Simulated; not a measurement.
**Charge state −1 of V_N in AlN (F-43m)**

Aim: the structure, spin and electronic states of V_N in AlN (F-43m) with charge −1. The model is a cell of 64 host atoms with 1 N taken out.

Program: an electronic-structure code. Level of theory: plane-wave PAW DFT, r2SCAN; relaxation and single points of a defect supercell at fixed charge in a uniform background. Results are calculated unless marked as measured.

### 1. The starting structure

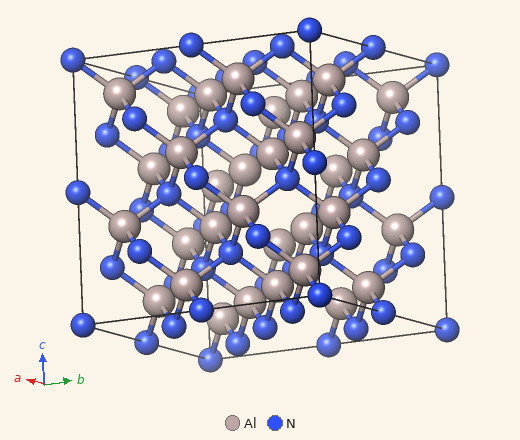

The starting structure, seen from a free direction (aluminium light grey, nitrogen blue). Bonds to atoms that aren't drawn are left out. Some periodic images of atoms are drawn too.

The cell holds 63 atoms: 32 Al and 31 N. Cell: a = 8.739 Å, b = 8.739 Å, c = 8.739 Å, α = 90.0°, β = 90.0°, γ = 90.0°. It derives from AlN (space group F-43m). Nearest the centre at fractional (0.375, 0.375, 0.375): Al11 at 1.89 Å, Al18 at 1.89 Å, Al56 at 1.89 Å, Al33 at 1.89 Å, N30 at 3.09 Å, N22 at 3.09 Å, N5 at 3.09 Å, N6 at 3.09 Å. The cell carries charge −1.

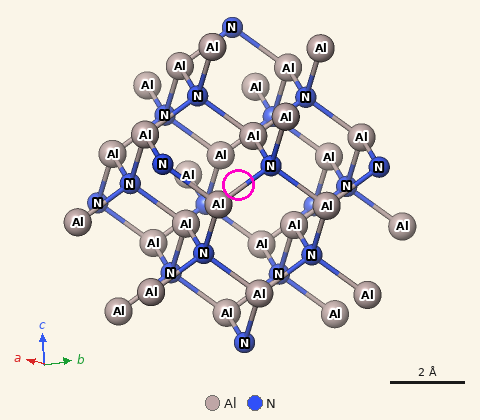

The atoms within 5 Å of the centre. A ring marks the centre wherever it is empty.

As a file:

```xyz
63
Lattice="8.7389 0.0000 0.0000 0.0000 0.0000 -8.7389 0.0000 8.7389 0.0000" Properties=species:S:1:pos:R:3 pbc="T T T"
Al    0.0000    0.0000    0.0000
Al    0.0000    2.1847   -2.1847
Al    2.1847    2.1847    0.0000
Al    2.1847    0.0000   -2.1847
N     1.0924    3.2771   -1.0924
N     1.0924    1.0924   -3.2771
N     3.2771    1.0924   -1.0924
Al    0.0000    4.3695    0.0000
Al    0.0000    6.5542   -2.1847
Al    2.1847    6.5542    0.0000
Al    2.1847    4.3695   -2.1847
N     1.0924    7.6466   -1.0924
N     1.0924    5.4618   -3.2771
N     3.2771    5.4618   -1.0924
N     3.2771    7.6466   -3.2771
Al    0.0000    0.0000   -4.3695
Al    0.0000    2.1847   -6.5542
Al    2.1847    2.1847   -4.3695
Al    2.1847    0.0000   -6.5542
N     1.0924    3.2771   -5.4618
N     1.0924    1.0924   -7.6466
N     3.2771    1.0924   -5.4618
N     3.2771    3.2771   -7.6466
Al    0.0000    4.3695   -4.3695
Al    0.0000    6.5542   -6.5542
Al    2.1847    6.5542   -4.3695
Al    2.1847    4.3695   -6.5542
N     1.0924    7.6466   -5.4618
N     1.0924    5.4618   -7.6466
N     3.2771    5.4618   -5.4618
N     3.2771    7.6466   -7.6466
Al    4.3695    0.0000    0.0000
Al    4.3695    2.1847   -2.1847
Al    6.5542    2.1847    0.0000
Al    6.5542    0.0000   -2.1847
N     5.4618    3.2771   -1.0924
N     5.4618    1.0924   -3.2771
N     7.6466    1.0924   -1.0924
N     7.6466    3.2771   -3.2771
Al    4.3695    4.3695    0.0000
Al    4.3695    6.5542   -2.1847
Al    6.5542    6.5542    0.0000
Al    6.5542    4.3695   -2.1847
N     5.4618    7.6466   -1.0924
N     5.4618    5.4618   -3.2771
N     7.6466    5.4618   -1.0924
N     7.6466    7.6466   -3.2771
Al    4.3695    0.0000   -4.3695
Al    4.3695    2.1847   -6.5542
Al    6.5542    2.1847   -4.3695
Al    6.5542    0.0000   -6.5542
N     5.4618    3.2771   -5.4618
N     5.4618    1.0924   -7.6466
N     7.6466    1.0924   -5.4618
N     7.6466    3.2771   -7.6466
Al    4.3695    4.3695   -4.3695
Al    4.3695    6.5542   -6.5542
Al    6.5542    6.5542   -4.3695
Al    6.5542    4.3695   -6.5542
N     5.4618    7.6466   -5.4618
N     5.4618    5.4618   -7.6466
N     7.6466    5.4618   -5.4618
N     7.6466    7.6466   -7.6466
```

The host's dielectric constants go in as inputs: 4.64 for the electrons alone, 8.51 with the ions, computed on the host (DFPT, PBEsol, on the r2SCAN cell), and a cell off the functional's own equilibrium shifts the ionic part.

The cell's shortest repeat is 8.7 Å.

### 2. Relaxing the atoms, r2SCAN

Each atom starts 0.05 Å or so off its site in a random direction: a symmetric start keeps its symmetry, and would miss off-centre moves and Jahn–Teller distortions. Forces are taken at one point at (¼, ¼, ¼). The cell holds 1 electron more than the neutral one, with a uniform background that keeps it neutral on the whole.

File qm1.relax/input.yaml:

```yaml
crystal:
  lattice:
    - [8.73891982, 0.0, 0.0]
    - [0.0, 0.0, -8.73891982]
    - [0.0, 8.73891982, 0.0]
  atoms:
    - { symbol: Al, position: [0.0, 0.0, 0.0] }
    - { symbol: Al, position: [0.0, 0.25, 0.25] }
    - { symbol: Al, position: [0.25, 0.0, 0.25] }
    - { symbol: Al, position: [0.25, 0.25, 0.0] }
    - { symbol: "N", position: [0.125, 0.125, 0.375] }
    - { symbol: "N", position: [0.125, 0.375, 0.125] }
    - { symbol: "N", position: [0.375, 0.125, 0.125] }
    - { symbol: Al, position: [0.0, 0.0, 0.5] }
    - { symbol: Al, position: [0.0, 0.25, 0.75] }
    - { symbol: Al, position: [0.25, 0.0, 0.75] }
    - { symbol: Al, position: [0.25, 0.25, 0.5] }
    - { symbol: "N", position: [0.125, 0.125, 0.875] }
    - { symbol: "N", position: [0.125, 0.375, 0.625] }
    - { symbol: "N", position: [0.375, 0.125, 0.625] }
    - { symbol: "N", position: [0.375, 0.375, 0.875] }
    - { symbol: Al, position: [0.0, 0.5, 0.0] }
    - { symbol: Al, position: [0.0, 0.75, 0.25] }
    - { symbol: Al, position: [0.25, 0.5, 0.25] }
    - { symbol: Al, position: [0.25, 0.75, 0.0] }
    - { symbol: "N", position: [0.125, 0.625, 0.375] }
    - { symbol: "N", position: [0.125, 0.875, 0.125] }
    - { symbol: "N", position: [0.375, 0.625, 0.125] }
    - { symbol: "N", position: [0.375, 0.875, 0.375] }
    - { symbol: Al, position: [0.0, 0.5, 0.5] }
    - { symbol: Al, position: [0.0, 0.75, 0.75] }
    - { symbol: Al, position: [0.25, 0.5, 0.75] }
    - { symbol: Al, position: [0.25, 0.75, 0.5] }
    - { symbol: "N", position: [0.125, 0.625, 0.875] }
    - { symbol: "N", position: [0.125, 0.875, 0.625] }
    - { symbol: "N", position: [0.375, 0.625, 0.625] }
    - { symbol: "N", position: [0.375, 0.875, 0.875] }
    - { symbol: Al, position: [0.5, 0.0, 0.0] }
    - { symbol: Al, position: [0.5, 0.25, 0.25] }
    - { symbol: Al, position: [0.75, 0.0, 0.25] }
    - { symbol: Al, position: [0.75, 0.25, 0.0] }
    - { symbol: "N", position: [0.625, 0.125, 0.375] }
    - { symbol: "N", position: [0.625, 0.375, 0.125] }
    - { symbol: "N", position: [0.875, 0.125, 0.125] }
    - { symbol: "N", position: [0.875, 0.375, 0.375] }
    - { symbol: Al, position: [0.5, 0.0, 0.5] }
    - { symbol: Al, position: [0.5, 0.25, 0.75] }
    - { symbol: Al, position: [0.75, 0.0, 0.75] }
    - { symbol: Al, position: [0.75, 0.25, 0.5] }
    - { symbol: "N", position: [0.625, 0.125, 0.875] }
    - { symbol: "N", position: [0.625, 0.375, 0.625] }
    - { symbol: "N", position: [0.875, 0.125, 0.625] }
    - { symbol: "N", position: [0.875, 0.375, 0.875] }
    - { symbol: Al, position: [0.5, 0.5, 0.0] }
    - { symbol: Al, position: [0.5, 0.75, 0.25] }
    - { symbol: Al, position: [0.75, 0.5, 0.25] }
    - { symbol: Al, position: [0.75, 0.75, 0.0] }
    - { symbol: "N", position: [0.625, 0.625, 0.375] }
    - { symbol: "N", position: [0.625, 0.875, 0.125] }
    - { symbol: "N", position: [0.875, 0.625, 0.125] }
    - { symbol: "N", position: [0.875, 0.875, 0.375] }
    - { symbol: Al, position: [0.5, 0.5, 0.5] }
    - { symbol: Al, position: [0.5, 0.75, 0.75] }
    - { symbol: Al, position: [0.75, 0.5, 0.75] }
    - { symbol: Al, position: [0.75, 0.75, 0.5] }
    - { symbol: "N", position: [0.625, 0.625, 0.875] }
    - { symbol: "N", position: [0.625, 0.875, 0.625] }
    - { symbol: "N", position: [0.875, 0.625, 0.625] }
    - { symbol: "N", position: [0.875, 0.875, 0.875] }
  host:
    repeats: [2, 2, 2]
    atoms:
      - { symbol: Al, position: [0.0, 0.0, 0.0] }
      - { symbol: Al, position: [0.0, 0.5, 0.5] }
      # ... 6 more atoms of the perfect host
total_charge: -1
basis:
  ecutwfc: 500
  xc_grid: 2
hamiltonian:
  xc: r2scan
  pseudopotentials: { kind: paw, paw: { folder: soft_1 } }
kpoints:
  mp_grid: { grid: [1, 1, 1], shift: [0.25, 0.25, 0.25] }
scf:
  occupations: { method: fixed }
  max_iter: 80
output:
  forces: true
  charged_corrections:
    epsilon: 4.64
    static_epsilon: 8.51
    defect_position: [0.375, 0.375, 0.375]
relax:
  f_tol: 0.02
  max_steps: 80
  random_displacement: { amplitude: 0.05, seed: 5782 }
checkpoint:
  write: "../qm1.relax.run"
  compress: false
  write_wavefunctions: true
  write_every: 100000
```

Launch:

```sh
$ dft run input.yaml --threads 4 --pin off --max-ram 7536MiB --backend cpu --events-out ev --progress --plain --runs-dir out
```

Numbers of over 12 decimals in the logs are rounded to 6 here.

The program printed:

```text
[... repeated set-up lines and file paths are left out, and long positions are rounded to six places ...]
Engine: dft, aarch64-unknown-linux-gnu
Pseudopotentials: kind: paw
Pseudopotential: Al, paw, valence charge 3, recommended cutoff 500 eV (meta_gga), soft_1/Al.paw
Pseudopotential: N, paw, valence charge 5, recommended cutoff 500 eV (meta_gga), soft_1/N.paw
Functional definition: r2SCAN
  parameter k0 = 0.174
  parameter k1 = 0.065
  parameter a1 = 4.9479
  exchange = r2scan_x(k0 = k0, k1 = k1, a1 = a1)
  correlation = r2scan_c
Crystal: 63 atoms, lattice volume = 667.380 Å³
Basis set: ecut = 500 eV, 16879 PW (Γ), exchange–correlation on 128×128×128 points (8 copies of the dense FFT grid, shifted against one another)
Bands: 189, of which v1, the nominal top of the filled ones, is band 126 counted from 1 (125 counted from 0)
Symmetry: 1 space group operations
k-points: 1
Non-local potential: Al, projectors of the file, l = 0: 2, l = 1: 2, l = 2: 1
Non-local potential: N, projectors of the file, l = 0: 2, l = 1: 2, l = 2: 1
PAW form: soft (Blöchl's): semilocal exchange-correlation on the pseudo side does not see the compensation charge
PAW frozen core: Al, regenerated for the run's functional (the file was generated under x = pbe(κ = 0.804, μ = 0.219515), c = pbe(β = 0.066725))
PAW frozen core: N, regenerated for the run's functional (the file was generated under x = pbe(κ = 0.804, μ = 0.219515), c = pbe(β = 0.066725))
PAW one-centre angular grid: Al, 302 points (default); XC on 160 Gauss nodes
PAW one-centre angular grid: N, 302 points (default); XC on 160 Gauss nodes
Initial density: superposition of atomic densities (chi_scale 0.1, normalization cell, long waves kept (reshape's long-wave potential 0.20 eV rms))
Initial wavefunctions: pseudopotential atomic-orbital guess
Functional: x = r2scan, c = r2scan; τ floored in thin density (d = 2e-4 eV/Å³)
SCF iter   1: F=—  HF=-29334.238607 eV  |F-HF|=—  |Δ(HF+E_count)|=         —  Δρ=1.27e-1  dr2=1.35e2  dr2_τ=1.62e1  ethr=3.10e-3  ⟨swp⟩=4.0  Hψ=600  notcnv=0  defer=59
preconditioner: auto → Resta (q_TF=auto, 2.320 Å⁻¹)  ε∞=3.3  [insulator: Δε(μ)=0.048 eV  Ē_g=15.123 eV  n_scr=146 (ndim 8)  ℏωp=22.8 eV  f_vac=0.000  ε∞_Penn≈3.3]
SCF iter   2: F=—  HF=-29303.051225 eV  |F-HF|=—  |Δ(HF+E_count)|=    3.12e1  Δρ=4.59e-2  dr2=9.60e0  dr2_τ=3.10e0  ethr=3.10e-3  ⟨swp⟩=4.0  Hψ=418  notcnv=0  defer=60
SCF iter   3: F=—  HF=-29305.684747 eV  |F-HF|=—  |Δ(HF+E_count)|=    2.63e0  Δρ=2.49e-2  dr2=3.62e0  dr2_τ=1.45e-1  ethr=3.10e-3  ⟨swp⟩=3.0  Hψ=260  notcnv=0  defer=61
SCF iter   4: F=—  HF=-29306.146344 eV  |F-HF|=—  |Δ(HF+E_count)|=   4.62e-1  Δρ=1.18e-2  dr2=1.90e0  dr2_τ=5.61e-2  ethr=1.44e-3  ⟨swp⟩=4.0  Hψ=230  notcnv=0  defer=61
SCF iter   5: F=—  HF=-29305.951216 eV  |F-HF|=—  |Δ(HF+E_count)|=   1.95e-1  Δρ=5.64e-3  dr2=5.22e-1  dr2_τ=2.76e-3  ethr=7.55e-4  ⟨swp⟩=2.0  Hψ=199  notcnv=0  defer=61
SCF iter   6: F=—  HF=-29305.907803 eV  |F-HF|=—  |Δ(HF+E_count)|=   4.34e-2  Δρ=4.06e-3  dr2=2.71e-1  dr2_τ=1.43e-3  ethr=2.07e-4  ⟨swp⟩=2.0  Hψ=132  notcnv=0  defer=60
SCF iter   7: F=—  HF=-29305.929505 eV  |F-HF|=—  |Δ(HF+E_count)|=   2.17e-2  Δρ=7.22e-3  dr2=9.17e-1  dr2_τ=3.65e-3  ethr=1.07e-4  ⟨swp⟩=3.0  Hψ=228  notcnv=0  defer=61  recentre
SCF iter   8: F=—  HF=-29305.892571 eV  |F-HF|=—  |Δ(HF+E_count)|=   3.69e-2  Δρ=1.53e-3  dr2=2.95e-2  dr2_τ=4.14e-4  ethr=1.07e-4  ⟨swp⟩=2.0  Hψ=135  notcnv=0  defer=61
SCF iter   9: F=—  HF=-29305.894482 eV  |F-HF|=—  |Δ(HF+E_count)|=   1.91e-3  Δρ=2.43e-3  dr2=1.03e-1  dr2_τ=2.86e-4  ethr=1.17e-5  ⟨swp⟩=2.0  Hψ=134  notcnv=0  defer=61  recentre
SCF iter  10: F=—  HF=-29305.891071 eV  |F-HF|=—  |Δ(HF+E_count)|=   3.41e-3  Δρ=9.84e-4  dr2=1.30e-2  dr2_τ=1.03e-4  ethr=1.17e-5  ⟨swp⟩=2.0  Hψ=132  notcnv=0  defer=60
SCF iter  11: F=—  HF=-29305.890420 eV  |F-HF|=—  |Δ(HF+E_count)|=   6.51e-4  Δρ=6.28e-4  dr2=6.15e-3  dr2_τ=4.79e-5  ethr=5.14e-6  ⟨swp⟩=2.0  Hψ=135  notcnv=0  defer=60
SCF iter  12: F=—  HF=-29305.890949 eV  |F-HF|=—  |Δ(HF+E_count)|=   5.29e-4  Δρ=9.81e-4  dr2=1.65e-2  dr2_τ=6.31e-5  ethr=2.44e-6  ⟨swp⟩=2.0  Hψ=190  notcnv=0  defer=59  recentre
SCF iter  13: F=—  HF=-29305.890720 eV  |F-HF|=—  |Δ(HF+E_count)|=   2.29e-4  Δρ=4.47e-4  dr2=3.16e-3  dr2_τ=5.90e-6  ethr=2.44e-6  ⟨swp⟩=1.0  Hψ=131  notcnv=0  defer=59
SCF iter  14: F=—  HF=-29305.890691 eV  |F-HF|=—  |Δ(HF+E_count)|=   2.93e-5  Δρ=3.88e-4  dr2=2.61e-3  dr2_τ=5.19e-6  ethr=1.25e-6  ⟨swp⟩=1.0  Hψ=131  notcnv=0  defer=61
SCF iter  15: F=—  HF=-29305.890648 eV  |F-HF|=—  |Δ(HF+E_count)|=   4.34e-5  Δρ=1.26e-4  dr2=2.75e-4  dr2_τ=1.40e-6  ethr=1.04e-6  ⟨swp⟩=1.0  Hψ=131  notcnv=0  defer=61
SCF iter  16: F=—  HF=-29305.890645 eV  |F-HF|=—  |Δ(HF+E_count)|=   2.96e-6  Δρ=3.57e-5  dr2=2.23e-5  dr2_τ=2.21e-7  ethr=1.09e-7  ⟨swp⟩=1.0  Hψ=131  notcnv=0  defer=61
SCF iter  17: F=—  HF=-29305.890645 eV  |F-HF|=—  |Δ(HF+E_count)|=   6.88e-7  Δρ=4.38e-5  dr2=3.36e-5  dr2_τ=1.76e-7  ethr=3.97e-9  ⟨swp⟩=3.0  Hψ=411  notcnv=0
SCF iter  18: F=-29305.890645 eV  HF=-29305.890645 eV  |F-HF|=2.89e-7  |Δ(HF+E_count)|=   6.05e-7  Δρ=6.59e-6  dr2=7.58e-7  dr2_τ=3.47e-8  ethr=3.97e-9  ⟨swp⟩=2.0  Hψ=419  notcnv=0
SCF 1 converged in 18 iterations: F = -29305.890645 eV  dr2 = 7.58e-7
[...]
relax step   7: F+E_penalty+E_count = -29308.18489014 eV  Δ(F+E_penalty+E_count) = -1.641e-1 eV  max|allowed force component| = 5.286e-1 eV/Å  Δτ_max = 0.0834 Å  (8 SCF iters, accepted)
relax step   8: F+E_penalty+E_count = -29308.27505693 eV  Δ(F+E_penalty+E_count) = -9.017e-2 eV  max|allowed force component| = 4.616e-1 eV/Å  Δτ_max = 0.0928 Å  (5 SCF iters, dr2 threshold 1.00e-4 eV, accepted)
relax step   9: F+E_penalty+E_count = -29308.33548555 eV  Δ(F+E_penalty+E_count) = -6.043e-2 eV  max|allowed force component| = 3.042e-1 eV/Å  Δτ_max = 0.0332 Å  (4 SCF iters, dr2 threshold 1.00e-4 eV, accepted)
relax step  10: F+E_penalty+E_count = -29308.35443974 eV  Δ(F+E_penalty+E_count) = -1.895e-2 eV  max|allowed force component| = 2.035e-1 eV/Å  Δτ_max = 0.0731 Å  (5 SCF iters, dr2 threshold 4.02e-5 eV, accepted)
relax step  11: F+E_penalty+E_count = -29308.36981372 eV  Δ(F+E_penalty+E_count) = -1.537e-2 eV  max|allowed force component| = 2.686e-2 eV/Å  Δτ_max = 0.0236 Å  (4 SCF iters, dr2 threshold 1.80e-5 eV, accepted)
[...]
relax step  12: F+E_penalty+E_count = -29308.37020801 eV  Δ(F+E_penalty+E_count) = -3.943e-4 eV  max|allowed force component| = 1.836e-2 eV/Å  Δτ_max = 0.0035 Å  (5 SCF iters, accepted)
NSCF: frozen V_eff on 1 k-points
the band table was solved once a step of the walk had ended and its energy, with any forces and stress, was formed, with the checks that follow a solve (1079 applications of the Hamiltonian). They found nothing against the state; [...]
iter 1 solved again at ethr=2.57e-11 eV; its pass at ethr=3.10e-3 eV (dr2=6.47e-8 eV) is discarded
SCF iter   1: F=—  HF=-29308.370208 eV  |F-HF|=—  |Δ(HF+E_count)|=         —  Δρ=3.30e-6  dr2=6.43e-8  dr2_τ=1.05e-8  ethr=2.57e-11  ⟨swp⟩=1.0  Hψ=527  notcnv=0
SCF iter   2: F=-29308.370208 eV  HF=-29308.370208 eV  |F-HF|=7.80e-9  |Δ(HF+E_count)|=   2.92e-9  Δρ=1.34e-6  dr2=1.10e-8  dr2_τ=1.46e-9  ethr=2.55e-11  ⟨swp⟩=3.0  Hψ=445  notcnv=0
SCF 13 converged in 2 iterations: F = -29308.370208 eV  dr2 = 1.10e-8
NSCF: frozen V_eff on 1 k-points
the band table was solved once a step of the walk had ended and its energy, with any forces and stress, was formed, with the checks that follow a solve (753 applications of the Hamiltonian). They found nothing against the state; [...]
SCF converged after 2 iterations
Free energy (F): -29308.370208 eV
Harris-Foulkes:  -29308.370208 eV  (|F-HF|=7.80e-9)
Internal energy: -29308.370208 eV  (E = F + TS)
E sigma→0 (E₀):  -29308.370208 eV
Fermi energy:    10.014533 eV
--- Per-component energies (eV) ---
  E_band       = 349.824787
  E_kinetic    = 4921.948504
  E_local      = -6722.813404  (includes V_loc(G=0)·N_el)
  E_nonlocal   = 1364.666088
  E_hartree    = 2525.096668
  E_xc         = -3026.385771
  E_vxc        = -3694.588310  (∫ρ·V_xc dr)
  E_paw        = -19229.772435  (= ΣΔE_a)
  E_vpaw       = -766.351496  (= ΣTr[D̂ρ^β])
  E_aug_tail   = -0.000069  (compensation charges beyond the density's cutoff)
  E_vtau       = 196.769934  (kinetic-family band-sum trace: ∫τ·v_τ [+ j·A + Jᵃ·Aᵃ] dr)
  E_ewald      = -9138.269821
  E_core_change = -2.839968  (= ΣΔE_core)
  E_smearing   = -0.000000  (= −TS)
  E_closure    = 0.000000  (closes the sum)
  E_deformation_potential = -17.033716  (in the stress; not in F)
  Σ components = -29308.370208   (vs F -29308.370208, Δ=0.00e0)
--- Forces (eV/Å), atoms counted from 1 ---
  atom   1  Al     0.00020241     0.00312117    -0.00122205
  atom   2  Al     0.00385151     0.00034330    -0.00182824
  [... 2 atoms left out ...]
  atom   5  N      0.00134783     0.00765443    -0.00218091
  atom   6  N     -0.00963180     0.00089876    -0.00077775
  [... 4 atoms left out ...]
  atom  11  Al    -0.00861645    -0.01077464     0.00383049
  [... 1 atom left out ...]
  atom  13  N      0.01119354    -0.00409204     0.00048503
  atom  14  N     -0.00267509    -0.00281762    -0.00939629
  [... 3 atoms left out ...]
  atom  18  Al     0.01335307     0.00285188     0.01366937
  [... 3 atoms left out ...]
  atom  22  N     -0.00392039     0.00263867    -0.00995722
  [... 7 atoms left out ...]
  atom  30  N      0.00135205    -0.00425925     0.01106204
  [... 2 atoms left out ...]
  atom  33  Al    -0.00942022     0.00167188    -0.01835523
  [... 22 atoms left out ...]
  atom  56  Al     0.00299153    -0.01506683    -0.00016926
  [... 7 atoms left out ...]
  max |Σ_I F_I| component: 7.71e-3 eV/Å
--- Charged-cell corrections in eV (Makov–Payne, q = -1.000 e, ε = 8.510) ---
  F (periodic)     = -29308.370208  (uncorrected; the corrections below are reported, never added to it)
  E_corr1          = +0.274688  (monopole, q²α_M/2εL)
  F Makov-Payne    = -29308.095520  (F + E_corr1; no measured alignment; for a localised charge, not one spread in a band: unchecked)
  no potential alignment in this run, which stands beside a crystal: run the host's input off dft write-host-input, and read the two finished runs by dft place-levels (neither reads a slab, a wire or a sheet, whose cell leaves a vacuum)
--- Band table (eV) ---
  k-point 0: bands = ["-8.9234", "-8.4054", "-8.3798", "-8.3014", [... 181 left out ...] "18.1745", "18.2499", "18.3253", "18.4455"]
--- Relaxed structure (12 steps of the walk, 11 accepted, 0 SCFs on fresh bases) ---
  F+E_penalty+E_count = -29308.37020801 eV   max|allowed force component| = 1.836e-2 eV/Å
  atoms:
    - { symbol: Al, position: [0.000415, 3.8157936950614954e-5, 0.000884] }
    - { symbol: Al, position: [0.001425, 0.251272, 0.250512] }
    [... 2 atoms left out ...]
    - { symbol: N, position: [0.133088, 0.132739, 0.377426] }
    - { symbol: N, position: [0.117580, 0.373813, 0.119838] }
    [... 4 atoms left out ...]
    - { symbol: Al, position: [0.264501, 0.264113, 0.512475] }
    [... 1 atom left out ...]
    - { symbol: N, position: [0.118461, 0.376247, 0.628240] }
    - { symbol: N, position: [0.376634, 0.118104, 0.628243] }
    [... 3 atoms left out ...]
    - { symbol: Al, position: [0.261931, 0.486695, 0.235984] }
    [... 3 atoms left out ...]
    - { symbol: N, position: [0.376366, 0.631177, 0.120680] }
    [... 7 atoms left out ...]
    - { symbol: N, position: [0.374361, 0.633143, 0.629303] }
    [... 2 atoms left out ...]
    - { symbol: Al, position: [0.487034, 0.261532, 0.235996] }
    [... 22 atoms left out ...]
    - { symbol: Al, position: [0.488622, 0.488279, 0.514884] }
    [... 7 atoms left out ...]
```

Wall time 89 s (4 threads of Arm Neoverse V2, shared host); peak memory 1.3 GiB.

(Part 1 of 2 ends here.)

[Logs are printed without paths, hosts, clocks, repeated set-up lines and the standing remarks that a program may print on its own settings, such as how far it seeks lower states.]

[Hosts, paths, dates, database ids (printed as entryN), source tags and the programs' standing remarks are cut or masked in the printed files.]

[A defect's name tells the site on which it was built; relaxed atoms can leave that site.]

[For some hosts the program warned that the k-mesh of the response run may be too coarse for force constants and the static dielectric constant; such warnings are not shown here.]
